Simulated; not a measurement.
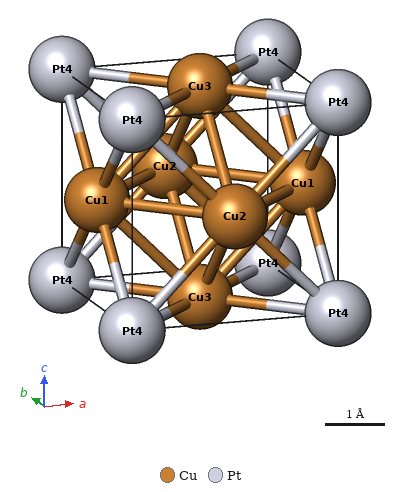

**Figure 1.** The structure as given in the input (ball-and-stick view of the cell of the calculation, seen slightly off an axis; atoms are numbered from 1 in the order of the input). An atom can appear more than once, as a periodic image. Near neighbours in the periodic cell (some may lie outside the picture): Cu has 8 Cu at 2.62 Å and 4 Pt at 2.62 Å; Pt has 12 Cu at 2.62 Å.

**Cu3Pt: single-point calculation**

- system: Cu3Pt (Pm-3m, 4 atoms in the cell)
- method: DFT, PBE, plane waves, PAW, no spin polarisation

The structure derives from an entry of the Crystallography Open Database. Figures and captions count atoms from 1; the log counts them from 0 in places.

**The input**
```yaml
crystal:
  lattice:
    - [3.7099997336, 0.0, 0.0]
    - [0.0, 3.7099997336, 0.0]
    - [0.0, 0.0, 3.7099997336]
  atoms:
    - { symbol: Cu, position: [0.0, 0.5, 0.5] }
    - { symbol: Cu, position: [0.5, 0.0, 0.5] }
    - { symbol: Cu, position: [0.5, 0.5, 0.0] }
    - { symbol: Pt, position: [0.0, 0.0, 0.0] }
basis:
  ecutwfc: 420
  ecutrho_ratio: 4
kpoints:
  mp_grid: { grid: [10, 10, 10] }
hamiltonian:
  xc: pbe
scf:
  occupations: { method: cold, width: 0.1 }
  convergence: { dr2_threshold: 1.0e-08 }
output:
  forces: true
  stress: true
```

Command:
```bash
dft run input.yaml --threads 4 --pin off --max-ram 9216MiB --backend cpu --events-out ev --progress --plain --runs-dir out
```

**Output**
```
Warning: output.stress: scf.convergence.dr2_threshold = 1e-8 eV is looser than the 4e-10 eV advised for a printed stress (1e-10 eV for each atom of the cell: 4). What an SCF threshold leaves in a stress goes as its square root, and in the free energy as the threshold itself, and one threshold admits the most on a small cell: of the crystals measured, under no hybrid functional and no lock of the moments, on runs that ended without the residual-converged pass, on stresses that held no estimate of that error, the worst erred by over 100 MPa in a component at 1e-7 eV an atom and by under 5 at 1e-10. Set scf.convergence.dr2_threshold to 4e-10 eV or tighter. The threshold is an SCF's pass mark: one that does not reach it within its budget of iterations ends unconverged, or closes short of it on a stop that the run arms, and scf.convergence.dr2_threshold's page says what that costs each kind of run
Engine: dft, aarch64-unknown-linux-gnu
Pseudopotentials: kind: paw
Pseudopotential: Cu, paw, valence charge 19, recommended cutoff 420 eV (normal), Cu.paw
Pseudopotential: Pt, paw, valence charge 18, recommended cutoff 420 eV (normal), Pt.paw
Functional definition: PBE
  parameter kappa = 0.804
  parameter beta = 0.06672455060314922
  exchange = pbe_x(kappa = kappa, mu = beta*pi^2/3)
  correlation = pbe_c(beta = beta)
Crystal: 4 atoms, lattice volume = 51.065 Å³
Basis set: ecut = 420 eV, 1021 PW (Γ), exchange–correlation on 50×50×50 points (8 copies of the dense FFT grid, shifted against one another)
Bands: 43, of which v1, the nominal top of the filled ones, is band 38 counted from 1 (37 counted from 0)
Symmetry: 48 space group operations
Space group: Pm-3m (ITA 221), of the structure as read, at distance tolerance 3.7e-5 Å
k-points: 56 of 1000
Non-local potential: Cu, projectors of the file, l = 0: 3, l = 1: 2, l = 2: 3, l = 3: 1
Non-local potential: Pt, projectors of the file, l = 0: 3, l = 1: 2, l = 2: 2, l = 3: 1
PAW form: soft (Blöchl's): semilocal exchange-correlation on the pseudo side does not see the compensation charge
PAW one-centre angular grid: Cu, 590 points (default); XC on 64 Gauss nodes
PAW one-centre angular grid: Pt, 590 points (default); XC on 64 Gauss nodes
Initial density: superposition of atomic densities (neutral atoms: chi_scale 0, normalization atom), corrected by the library's trained network
Initial wavefunctions: pseudopotential atomic-orbital guess
Functional: x = pbe(κ = 0.804, μ = 0.2195149727645171), c = pbe(β = 0.06672455060314922)
SCF iter   1: F=—  HF=-32399.080133 eV  |F-HF|=—  |Δ(HF+E_count)|=         —  Δρ=2.50e-3  dr2=1.69e-3  ethr=1.77e-3  ⟨swp⟩=5.4  Hψ=7412  notcnv=0
preconditioner: auto → Kerker (q_TF=auto, 2.909 Å⁻¹)  [metal: Δε(μ)=0.015 eV  Ē_g=8.155 eV  σ=0.100 eV  W_gap=0.10  n_scr=18 (ndim 8)  ℏωp=34.1 eV  f_vac=0.000  D(μ)=1.60/eV (n_scr^D=6)]
SCF iter   2: F=—  HF=-32399.081142 eV  |F-HF|=—  |Δ(HF+E_count)|=   1.01e-3  S|Δr|=    0.00e0  Δρ=1.26e-3  dr2=3.89e-4  ethr=2.25e-6  ⟨swp⟩=2.8  Hψ=5714  notcnv=0
SCF iter   3: F=—  HF=-32399.081224 eV  |F-HF|=—  |Δ(HF+E_count)|=   8.17e-5  S|Δr|=    0.00e0  Δρ=4.99e-4  dr2=9.30e-5  ethr=5.18e-7  ⟨swp⟩=2.1  Hψ=3564  notcnv=0
SCF iter   4: F=—  HF=-32399.081222 eV  |F-HF|=—  |Δ(HF+E_count)|=   1.51e-6  S|Δr|=    0.00e0  Δρ=1.43e-4  dr2=8.34e-6  ethr=1.24e-7  ⟨swp⟩=2.0  Hψ=3117  notcnv=0
SCF iter   5: F=—  HF=-32399.081226 eV  |F-HF|=—  |Δ(HF+E_count)|=   4.44e-6  S|Δr|=    0.00e0  Δρ=4.30e-5  dr2=1.23e-6  ethr=1.11e-8  ⟨swp⟩=2.0  Hψ=3697  notcnv=0
SCF iter   6: F=—  HF=-32399.081226 eV  |F-HF|=—  |Δ(HF+E_count)|=   7.45e-8  S|Δr|=    0.00e0  Δρ=1.29e-5  dr2=8.13e-8  ethr=1.64e-9  ⟨swp⟩=2.2  Hψ=3314  notcnv=0
SCF iter   7: F=-32399.081226 eV  HF=-32399.081226 eV  |F-HF|=3.99e-9  |Δ(HF+E_count)|=   6.87e-9  S|Δr|=    0.00e0  Δρ=3.41e-6  dr2=6.32e-9  ethr=1.33e-11  ⟨swp⟩=3.1  Hψ=9569  notcnv=0
SCF 1 converged in 7 iterations: F = -32399.081226 eV  dr2 = 6.32e-9
  greatest PAW one-centre occupation: 1.000 electrons in one spin orbital (limit 2), on the Pt atom at site 3 (counted from 0), in its partial waves of l = 0
```

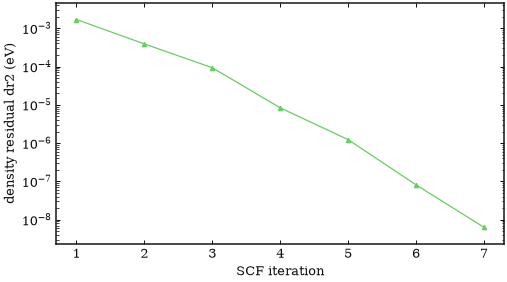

**Figure 2.** Convergence of the self-consistent field: density residual dr2 against the SCF iteration. The residual falls at every step.

```
SCF converged after 7 iterations
Stability not checked: this state was not tested for a lower state beside it, because cold or Methfessel-Paxton smearing, or corrected tetrahedra, fill the levels in a way that the test cannot read (fill_not_monotonic; see scf.lower_state_search)
Free energy (F): -32399.081226 eV
Harris-Foulkes:  -32399.081226 eV  (|F-HF|=3.99e-9)
Internal energy: -32399.082047 eV  (E = F + TS)
E sigma→0 (E₀):  -32399.081500 eV
Entropy (-TS):   0.000820 eV (0.205 meV/atom)
Fermi energy:    18.107013 eV
--- Per-component energies (eV) ---
  E_band       = -1189.889916
  E_kinetic    = 1538.361512
  E_local      = -13835.160182  (includes V_loc(G=0)·N_el)
  E_nonlocal   = 1372.864147
  E_hartree    = 6016.498793
  E_xc         = -530.626611
  E_vxc        = -649.779269  (∫ρ·V_xc dr)
  E_paw        = -14445.450785  (= ΣΔE_a)
  E_vpaw       = -1649.177739  (= ΣTr[D̂ρ^β])
  E_aug_tail   = 0.001009  (compensation charges beyond the density's cutoff)
  E_ewald      = -12515.569931
  E_smearing   = 0.000820  (= −TS)
  E_closure    = -0.000000  (closes the sum)
  Σ components = -32399.081226   (vs F -32399.081226, Δ=0.00e0)
--- Forces (eV/Å), atoms counted from 1 ---
  atom   1  Cu     0.00000000    -0.00000000    -0.00000000
  atom   2  Cu     0.00000000    -0.00000000     0.00000000
  atom   3  Cu     0.00000000    -0.00000000     0.00000000
  atom   4  Pt    -0.00000000     0.00000000     0.00000000
  max |Σ_I F_I| component: 1.17e-28 eV/Å
--- Stress (GPa, compression-positive) ---
        2.386310       0.000000       0.000000
       -0.000000       2.386310      -0.000000
        0.000000      -0.000000       2.386310
  P = ⅓ Tr σ = 2.3863 GPa (23.863 kbar)
```

**Summary**

```tsv
quantity	value
outcome	converged
space group (tolerance 0.01 Å)	Pm-3m (221)
electrons treated	75
free energy	−32399.0812 eV
Fermi energy	18.107 eV
pressure	2.39 GPa
largest force (length of the vector)	under 0.001 eV/Å
hardware	4 threads of Arm Neoverse V1, 112 GiB of memory available, shared host
wall time	2.2 s (CPU time 7.5 s)
peak memory	0.41 GiB
```

**Notes**

Settings chosen away from the usual ones: scf.occupations.method = "cold", scf.occupations.width = 0.1, scf.convergence.dr2_threshold = 1e-08. The program warns: the SCF threshold is looser than advised for the printed stress. Spin–orbit coupling is left out, which matters for Pt.
